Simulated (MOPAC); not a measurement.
# IBr (SMILES BrI) at AM1

Wanted: a structure relaxation of IBr. 

Program for the calculation: MOPAC 23.2.5.

4 further runs of the same task are left out: 4 set aside as unsound or not needed.

**Experimental background.**

From NIST CCCBDB, for the gas: dipole moment 0.74 D.

Active Thermochemical Tables quotes, for the gas at 298.15 K: heat of formation 9.7 kcal/mol.

The results are compared with them further down.

**1. The structure to begin with**

The species is IBr (2 atoms), meant as a singlet with charge 0. SMILES: `BrI`. All atoms were displaced at random from a relaxed shape. The run starts from this shape.

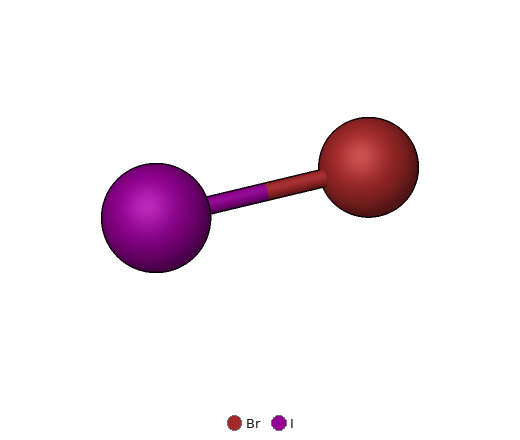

Viewed from a chosen angle; bromine red, iodine purple.

**2. A geometry optimisation at AM1**

mol.mop reads:

```
GNORM=0.02 EF CYCLES=300 BONDS MULLIK DISP AM1 AUX(PRECISION=6) THREADS=1
BrI

Br     0.002111 1     0.012084 1    -0.013688 1
I      0.004352 1     0.009736 1     2.441214 1
```

Command:

```sh
$ mopac mol.mop
```

mol.out:

```text
MOPAC v23.2.5
AM1 CALCULATION RESULTS

 *  AM1        - The AM1 Hamiltonian to be used
 *  EF         - USE EF ROUTINE FOR MINIMUM SEARCH
 *  THREADS=1  - MULTI-THREADING NOT USED
 *  CYCLES=    - DO A MAXIMUM OF 300 STEPS
 *  GNORM      - EXIT WHEN GRADIENT NORM DROPS BELOW 0.020
 *  AUX        - OUTPUT AUXILIARY INFORMATION
 *  DISP       - PRINT DISPERSION AND HYDROGEN BOND ENERGIES
 *  BONDS      - FINAL BOND-ORDER MATRIX TO BE PRINTED
 *  MULLIK     - THE MULLIKEN ANALYSIS TO BE PERFORMED
GNORM=0.02 EF CYCLES=300 BONDS MULLIK DISP AM1 AUX(PRECISION=6) THREADS=1
 BrI

   ATOM   CHEMICAL          X               Y               Z
  NUMBER   SYMBOL      (ANGSTROMS)     (ANGSTROMS)     (ANGSTROMS)

     1      Br          0.00211100  *   0.01208400  *  -0.01368800  *
     2       I          0.00435200  *   0.00973600  *   2.44121400  *

          CARTESIAN COORDINATES

    NO.       ATOM           X           Y           Z

     1        Br          0.0021      0.0121     -0.0137
     2         I          0.0044      0.0097      2.4412

           Empirical Formula: Br I  =     2 atoms

      MOLECULAR POINT GROUP   :   C*v

      RHF CALCULATION, NO. OF DOUBLY OCCUPIED LEVELS = 7

          Geometry optimization using EF

          DIAGONAL MATRIX USED AS START HESSIAN

 CYCLE:     1 TIME:   0.000 TIME LEFT:  2.00D  GRAD.:    45.122 HEAT:  7.705311
 CYCLE:     2 TIME:   0.000 TIME LEFT:  2.00D  GRAD.:    24.101 HEAT:  6.333292
 CYCLE:     3 TIME:   0.000 TIME LEFT:  2.00D  GRAD.:     4.512 HEAT:  6.009098
 CYCLE:     4 TIME:   0.000 TIME LEFT:  2.00D  GRAD.:     0.375 HEAT:  5.995614
 CYCLE:     5 TIME:   0.000 TIME LEFT:  2.00D  GRAD.:     0.007 HEAT:  5.995522

     GRADIENT =  0.00722 IS LESS THAN CUTOFF =  0.02000

 -------------------------------------------------------------------------------
 GNORM=0.02 EF CYCLES=300 BONDS MULLIK DISP AM1 AUX(PRECISION=6) THREADS=1
 BrI

     GEOMETRY OPTIMISED USING EIGENVECTOR FOLLOWING (EF).
     SCF FIELD WAS ACHIEVED

                              AM1 CALCULATION

          FINAL HEAT OF FORMATION =          5.99552 KCAL/MOL =      25.08527 KJ/MOL

          TOTAL ENERGY            =     -16169.70059 KCAL/MOL = ELECTRONIC ENERGY + CORE-CORE REPULSION
          ENERGY OF ATOMS         =      16175.69611 KCAL/MOL
                              SUM =          5.99552 KCAL/MOL
          DISPERSION ENERGY       =          0.00000 KCAL/MOL
                              SUM =          5.99552 KCAL/MOL = FINAL HEAT OF FORMATION

          TOTAL ENERGY            =       -701.18458 EV
          ELECTRONIC ENERGY       =       -981.64776 EV
          CORE-CORE REPULSION     =        280.46318 EV
          COSMO AREA              =         95.72 SQUARE ANGSTROMS
          COSMO VOLUME            =         81.97 CUBIC ANGSTROMS

          GRADIENT NORM           =          0.00722          =       0.00511 PER ATOM
          IONIZATION POTENTIAL    =         10.844025 EV
          HOMO LUMO ENERGIES (EV) =        -10.844 -1.962
          NO. OF FILLED LEVELS    =          7
          MOLECULAR WEIGHT        =        206.8085         POINT GROUP:  C*v

          MOLECULAR DIMENSIONS (Angstroms)

            Atom       Atom       Distance
            I     2   Br     1     2.35425
            I     2   Br     1     0.00000
           Br     1    I     2     0.00000

          SCF CALCULATIONS        =          7

          WALL-CLOCK TIME         =      0.008 SECONDS
          COMPUTATION TIME        =      0.012 SECONDS

   ATOM   CHEMICAL          X               Y               Z
  NUMBER   SYMBOL      (ANGSTROMS)     (ANGSTROMS)     (ANGSTROMS)

     1      Br          0.00212611  *   0.01205732  *   0.03663809  *
     2       I          0.00433689  *   0.00976268  *   2.39088791  *

                             CARTESIAN COORDINATES

   1   Br        0.002126114     0.012057316     0.036638086
   2    I        0.004336886     0.009762684     2.390887915

           Empirical Formula: Br I  =     2 atoms

      MOLECULAR POINT GROUP   :   C*v

                  EIGENVALUES
 -34.38430 -28.74108 -14.36350 -13.18973 -13.18973 -10.84402 -10.84402  -1.96212

              NET ATOMIC CHARGES AND DIPOLE CONTRIBUTIONS

  ATOM NO.   TYPE          CHARGE      No. of ELECS.   s-Pop       p-Pop
    1         Br          -0.099767        7.0998     1.97785     5.12192
    2          I           0.099767        6.9002     1.98040     4.91983
 DIPOLE           X         Y         Z       TOTAL
 POINT-CHG.     0.001    -0.001     1.128     1.128
 HYBRID        -0.000     0.000    -0.501     0.501
 SUM            0.001    -0.001     0.627     0.627

          ATOMIC ORBITAL ELECTRON POPULATIONS

     Atom    s        px        py        pz
    1 Br   1.97785   2.00000   2.00000   1.12192
    2  I   1.98040   2.00000   2.00000   0.91984

          BONDING CONTRIBUTION OF EACH M.O.

  0.2510  0.0001  1.7290  0.0000  0.0000  0.0000 -0.0000 -1.9801

            (VALENCIES)   BOND ORDERS

     1 Br     (0.990)     2  I 0.990

     2  I     (0.990)     1 Br 0.990

           MULLIKEN POPULATION ANALYSIS

        MULLIKEN POPULATIONS AND CHARGES

      NO.  ATOM   POPULATION      CHARGE
        1   Br     7.101946     -0.101946
        2    I     6.898054      0.101946

          Chemical-Potential Equalization

          Energy                    =                  NaN   kcal/mol
          Pot(1)                    =                  NaN   eV
          Dipole correction(1)      =                  NaN   au

 *                    *
 * JOB ENDED NORMALLY *
 *                    *

 TOTAL JOB TIME:             0.02 SECONDS

 == MOPAC DONE ==
```

Wall time 0.04 s (1 thread of Arm Neoverse N1, shared host).

The path in brief:

```csv
step,energy from the first frame kept (eV),largest force (eV/Å)
0,0.0000,1.3836
1,-0.0595,0.7390
2,-0.0736,0.1384
3,-0.0741,0.0115
4,-0.0741,0.0002
```

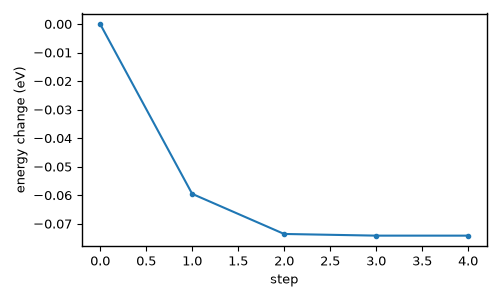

Energy along the run.

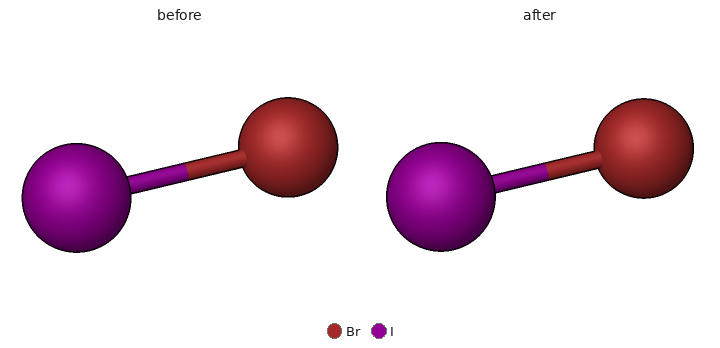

Before and after, at one scale.

After the run. Bond lengths: Br1–I2 2.354 Å.

**3. Results**

Level: AM1.

```
               quantity         value
total energy at the end  -25.76806 Eh
          dipole moment        0.63 D
            HOMO energy     -10.84 eV
            LUMO energy      -1.96 eV
          HOMO–LUMO gap       8.88 eV
            bond length       2.354 Å
      heat of formation  6.0 kcal/mol
```

What this shows: At the final geometry: Bond lengths: Br1–I2 2.354 Å. The optimisation took 4 steps and changed the energy by -0.074 eV. Experiment gives 0.74 D for the dipole moment (NIST CCCBDB), so the computed value is 0.11 D (15 %) too low. The measured heat of formation at 298 K is 9.7 kcal/mol (Active Thermochemical Tables); the method is off by -3.7 kcal/mol.
